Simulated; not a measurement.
# CN (quartet): one geometry, many settings at distance N1–C2 = 1.462 Å

What do other methods and options give for CN (quartet) at this geometry, and how long do they take?

Method: the settings change from run to run; program: unnamed code, Gaussian basis.

14 further runs of the same task are left out: 1 for a known fault of the program, 11 that didn't finish, 2 set aside as unsound or not needed.

### Step 1. The system

The geometry derives from a PBE0/def2-TZVP stationary point (not a proven minimum). One bond is set to the value named and the two fragments are kept rigid.

2 atoms, charge 0, spin multiplicity 4.

Atoms are counted from 1 here; the program's logs count them from 0.

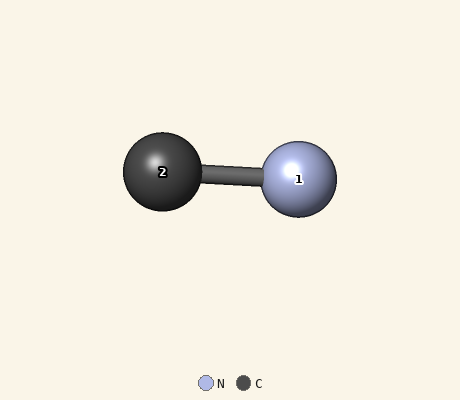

The structure; nitrogen light blue, carbon dark grey; atoms are numbered from 1 in the order of the file.

### Step 2. BCCD(T)/6-31G

Input file in.yaml:

```yaml
crystal:
  periodic: [false, false, false]
  atoms:
    - {symbol: N, position_ang: [0.000000, 0.000000, 0.000000]}
    - {symbol: C, position_ang: [0.000000, 0.000000, 1.462000]}
basis:
  gaussian: {orbitals: 6-31G}
magnetization: {spin_polarized: true, initial_magnetization: 3}
hamiltonian: {xc: {name: PBE0}}
correlation: {method: bccd_t, electrons: outside_noble_gas}
accuracy: high
scf: {lower_state_search: off}
```

On the command line:

```sh
$ dft run in.yaml --threads 1 --pin off --events-out ev --progress --plain --max-ram 2393MiB
```

The log of the run (excerpt; [...] marks lines left out):

```text
Functional definition: PBE0
  name "PBE0"
  cite "Adamo & Barone, J. Chem. Phys. 110, 6158 (1999) doi:10.1063/1.478522"
  cite "Perdew, Burke & Ernzerhof, Phys. Rev. Lett. 77, 3865 (1996) doi:10.1103/PhysRevLett.77.3865"
  parent pbe
[...]
423 factors; integrals over basis functions are off by at most 1.6e-9 eV
[...]
mean field -2513.90614635 eV, -92.3843468916 hartree, gradient 3.0e-8 eV, S^2 3.759041; 0 other end points of the search recorded, 0 dependent functions left out
2 core orbitals not correlated: weight in the atoms' cores, before any rotation towards them, 1.000 or more for the frozen orbitals, at most 0.000 for the correlated occupied ones
reference -2503.35891681 eV, -91.9967433553 hartree; 6, 3 occupied and 10, 13 virtual orbitals, 423 factors
second order -4.45554261 eV of doubles, -0.18297208 eV of singles
cycle   1  -4.32381167 eV  change    3.0e-1 eV  update   1.1e-1
[...]
cycle  36  -5.02770243 eV  change  -9.6e-10 eV  update  9.4e-10
perturbative correction -0.43267520 eV, -0.0159005205 hartree
Total energy: -2508.81929445 eV, -92.1974085323 hartree
Checks for a lower state left out: stability, starts, cluster_reference, orbital_swaps, neighbouring_geometries, increment
```

It took 1.4 s on 1 thread of Arm Neoverse V1, shared host.

From the report: ⟨S²⟩ of the determinant 3.759 (pure quartet: 3.75); correlation -5.4604 eV; largest double amplitude 0.38.

### Step 3. CCSD(T) on ROHF/STO-3G

Input file in.yaml:

```yaml
crystal:
  periodic: [false, false, false]
  atoms:
    - {symbol: N, position_ang: [0.000000, 0.000000, 0.000000]}
    - {symbol: C, position_ang: [0.000000, 0.000000, 1.462000]}
basis:
  gaussian: {orbitals: STO-3G, fitting: {mean_field: def2-universal-jkfit}}
magnetization: {spin_polarized: false, initial_magnetization: 3}
correlation: {method: ccsd_t, electrons: outside_noble_gas, diis_vectors: 4}
```

Launched as before.

The log of the run (excerpt; [...] marks lines left out):

```text
Functional definition: HF
  name "HF"
  cite "Fock, Z. Phys. 61, 126 (1930) doi:10.1007/BF01340294"
  parent pbe
[...]
152 factors; integrals over basis functions are off by at most 4.4e-3 eV
[...]
mean field -2473.54881061 eV, -90.9012421582 hartree, gradient 2.4e-6 eV, S^2 3.750000; 12 other end points of the search recorded, 0 dependent functions left out
[...]
determinant -2473.54881061 eV, -90.9012421582 hartree, with singles and doubles -2475.14089986 eV, -90.9597503591 hartree
determinant -2472.42142978 eV, -90.8598116771 hartree, with singles and doubles -2476.13645623 eV, -90.9963363810 hartree
determinant -2471.54361256 eV, -90.8275524890 hartree, with singles and doubles -2474.49113492 eV, -90.9358719379 hartree
determinant -2471.49776612 eV, -90.8258676636 hartree, with singles and doubles -2474.53326355 eV, -90.9374201366 hartree
2 core orbitals not correlated: weight in the atoms' cores, before any rotation towards them, 1.000 or more for the frozen orbitals, at most 0.000 for the correlated occupied ones
reference -2472.42142978 eV, -90.8598116771 hartree; 6, 3 occupied and 2, 5 virtual orbitals, 152 factors
second order -2.54758768 eV of doubles, -0.05317723 eV of singles
cycle   1  -3.70107369 eV  change    1.4e-2 eV  update   1.9e-2
[...]
cycle  25  -3.88461572 eV  change   -2.3e-6 eV  update   6.0e-7
perturbative correction -0.44473765 eV, -0.0163438071 hartree
WARN: the results are in doubt because among natural orbitals full CI differs from the method by -0.149 eV
Total energy: -2476.75078315 eV, -91.0189124788 hartree
In doubt: among natural orbitals full CI differs from the method by -0.149 eV
```

It took 0.49 s on 1 thread of Arm Neoverse V1, shared host.

From the report: correlation -4.3294 eV; T1 0.056; largest double amplitude 0.59. The program marks this result as in doubt; its last lines say why.

### Step 4. BCCD(T) on ROHF/def2-SVPD

Input file in.yaml:

```yaml
crystal:
  periodic: [false, false, false]
  atoms:
    - {symbol: N, position_ang: [0.000000, 0.000000, 0.000000]}
    - {symbol: C, position_ang: [0.000000, 0.000000, 1.462000]}
basis:
  gaussian: {orbitals: def2-SVPD}
magnetization: {spin_polarized: false, initial_magnetization: 3}
correlation: {method: bccd_t, electrons: outside_noble_gas}
accuracy: high
```

The command is unchanged.

The log of the run (excerpt; [...] marks lines left out):

```text
Functional definition: HF
  name "HF"
  cite "Fock, Z. Phys. 61, 126 (1930) doi:10.1007/BF01340294"
  parent pbe
[...]
777 factors; integrals over basis functions are off by at most 3.3e-9 eV
[...]
mean field -2502.93876428 eV, -91.9813030345 hartree, gradient 1.0e-8 eV, S^2 3.750000; 13 other end points of the search recorded, 0 dependent functions left out
[...]
determinant -2502.93876428 eV, -91.9813030345 hartree, with singles and doubles -2508.87881180 eV, -92.1995957545 hartree
determinant -2502.06803947 eV, -91.9493044878 hartree, with singles and doubles -2509.15395552 eV, -92.2097070996 hartree
determinant -2501.27029677 eV, -91.9199879845 hartree, with singles and doubles -2508.07560089 eV, -92.1700782981 hartree
determinant -2502.93876428 eV, -91.9813030345 hartree, with singles and doubles -2508.89997796 eV, -92.2003735967 hartree
determinant -2502.06803947 eV, -91.9493044878 hartree, with singles and doubles -2509.19916247 eV, -92.2113684244 hartree
[...]
2 core orbitals not correlated: weight in the atoms' cores, before any rotation towards them, 1.000 or more for the frozen orbitals, at most 0.000 for the correlated occupied ones
reference -2502.06803947 eV, -91.9493044878 hartree; 6, 3 occupied and 32, 35 virtual orbitals, 777 factors
second order -6.19384337 eV of doubles, -0.15297874 eV of singles
cycle   1  -7.07325854 eV  change    5.8e-2 eV  update   4.2e-2
[...]
cycle  37  -7.08595526 eV  change   3.0e-10 eV  update  5.9e-10
perturbative correction -0.51863220 eV, -0.0190593820 hartree
WARN: the results are in doubt because among natural orbitals full CI differs from the method by -0.130 eV
Total energy: -2509.67262693 eV, -92.2287679225 hartree
In doubt: among natural orbitals full CI differs from the method by -0.130 eV
```

Wall time 7 s (1 thread of Arm Neoverse V1, shared host).

From the report: correlation -7.6046 eV; largest double amplitude 0.19. Mind the lines of doubt at the end of the log.

### Step 5. NEVPT4(SD)(5,5)/6-31G

Input file in.yaml:

```yaml
crystal:
  periodic: [false, false, false]
  atoms:
    - {symbol: N, position_ang: [0.000000, 0.000000, 0.000000]}
    - {symbol: C, position_ang: [0.000000, 0.000000, 1.462000]}
basis:
  gaussian: {orbitals: 6-31G}
magnetization: {spin_polarized: false, initial_magnetization: 3}
correlation: {method: fic_nevpt4_sd, electrons: outside_noble_gas, active_space: {window: {electrons: 5, orbitals: 5}, states: [{multiplicity: 4, weights: [1, 1]}, {multiplicity: 6, weights: [1]}]}}
```

Same command.

The log of the run (excerpt; [...] marks lines left out):

```text
Functional definition: HF
  name "HF"
  cite "Fock, Z. Phys. 61, 126 (1930) doi:10.1007/BF01340294"
  parent pbe
[...]
407 factors; integrals over basis functions are off by at most 4.3e-8 eV
[...]
mean field -2504.12961072 eV, -92.0250658339 hartree, gradient 1.8e-6 eV, S^2 3.750000; 11 other end points of the search recorded, 0 dependent functions left out
reference -2504.12961072 eV, -92.0250658339 hartree; 8, 5 occupied and 10, 13 virtual orbitals, 407 factors
state -2505.55375263 eV, -92.0774020839 hartree
state -2504.37388313 eV, -92.0340426795 hartree
state -2505.55375263 eV, -92.0774020839 hartree; corrected -2508.76698024 eV, -92.1954860204 hartree
state -2504.37388313 eV, -92.0340426795 hartree; corrected -2507.42793176 eV, -92.1462768966 hartree
state -2503.51717965 eV, -92.0025594071 hartree
state -2503.51717965 eV, -92.0025594071 hartree; corrected -2506.11557546 eV, -92.0980486919 hartree
Total energy: -2507.43682915 eV, -92.1466038697 hartree
```

It took 0.9 s on 1 thread of Arm Neoverse V1, shared host.

From the report: 9 determinants; active occupations (of the averaged states) 1.31, 1.12, 1.10, 0.88, 0.59.

### Step 6. MRCISD+Q(9,6)/def2-SVP

Input file in.yaml:

```yaml
crystal:
  periodic: [false, false, false]
  atoms:
    - {symbol: N, position_ang: [0.000000, 0.000000, 0.000000]}
    - {symbol: C, position_ang: [0.000000, 0.000000, 1.462000]}
basis:
  gaussian: {orbitals: def2-SVP}
magnetization: {spin_polarized: false, initial_magnetization: 3}
correlation: {method: fic_mrcisd_q, electrons: all, active_space: {window: {electrons: 9, orbitals: 6}}}
```

Same command.

The log of the run (excerpt; [...] marks lines left out):

```text
Functional definition: HF
  name "HF"
  cite "Fock, Z. Phys. 61, 126 (1930) doi:10.1007/BF01340294"
  parent pbe
[...]
288 factors; integrals over basis functions are off by at most 1.4e-3 eV
[...]
mean field -2502.82159972 eV, -91.9769973161 hartree, gradient 2.2e-6 eV, S^2 3.750000; 12 other end points of the search recorded, 0 dependent functions left out
reference -2502.82159972 eV, -91.9769973161 hartree; 8, 5 occupied and 20, 23 virtual orbitals, 288 factors
state -2502.83511392 eV, -91.9774939541 hartree
contracted CI cycle   1: correlation 0.00000000 eV, 0.0000000000 hartree, residual 2.23e1 eV
contracted CI cycle   2: correlation -5.20579572 eV, -0.1913094643 hartree, residual 3.72e0 eV
contracted CI cycle   3: correlation -5.40330148 eV, -0.1985676667 hartree, residual 1.24e0 eV
contracted CI cycle   4: correlation -5.42862359 eV, -0.1994982372 hartree, residual 4.29e-1 eV
[...]
contracted CI cycle   9: correlation -5.85741839 eV, -0.2152561555 hartree, residual 2.70e-2 eV
contracted CI cycle  10: correlation -5.85742970 eV, -0.2152565711 hartree, residual 1.09e-2 eV
contracted CI cycle  11: correlation -5.85743163 eV, -0.2152566419 hartree, residual 4.54e-3 eV
contracted CI cycle  12: correlation -5.85743200 eV, -0.2152566555 hartree, residual 2.09e-3 eV
contracted CI cycle  13: correlation -5.85743208 eV, -0.2152566585 hartree, residual 8.98e-4 eV
state -2501.19672682 eV, -91.9172843386 hartree; corrected -2507.69074675 eV, -92.1559351690 hartree
state -2501.94821410 eV, -91.9449009866 hartree; corrected -2509.23006462 eV, -92.2125040575 hartree
the orbitals are reached from a further start. From the first start the search ends at -2502.83511385 eV, -91.9774939514 hartree
WARN: the results are in doubt because another end's mean lies 0.887 eV lower, and its corrected mean 0.492 eV higher
Total energy: -2509.23006462 eV, -92.2125040575 hartree
In doubt: another end's mean lies 0.887 eV lower, and its corrected mean 0.492 eV higher
```

Run time: 2.1 s. Hardware: 1 thread of Arm Neoverse V1, shared host.

From the report: 4 determinants; active occupations 2.00, 2.00, 2.00, 1.00, 1.00, 1.00. Mind the lines of doubt at the end of the log.

### Step 7. All runs side by side

Where basis and cores are those of an earlier FCI/6-31G run (-2509.1499 eV), and the state is the same kind, the miss against it is given. † marks a result that the program doubts.

```tsv
level	correlated	functions	energy (eV)	from FCI (meV)	time
BCCD(T)/6-31G (on PBE0 orbitals)	outside noble gas	18	-2508.8193	330.6	1.4 s
CCSD(T) on ROHF/STO-3G †	outside noble gas	10	-2476.7508		0.49 s
BCCD(T) on ROHF/def2-SVPD †	outside noble gas	40	-2509.6726		7 s
NEVPT4(SD)(5,5)/6-31G (mean of several states)	outside noble gas	18	-2507.4368		0.9 s
MRCISD+Q(9,6)/def2-SVP †	all	28	-2509.2301		2.1 s
```

### Step 8. Summary of results

```
quantity                             value
    runs                                 5
quickest  CCSD(T) on ROHF/STO-3G †, 0.49 s
 slowest  BCCD(T) on ROHF/def2-SVPD †, 7 s
```

In words: Total energies in different bases, with other cores or another treatment of relativity can't be set against each other. BCCD(T) on ROHF/def2-SVPD † took 14 times as long as CCSD(T) on ROHF/STO-3G †; the jobs differ in more than the method. Cores frozen from Kohn-Sham orbitals shift the total energy.
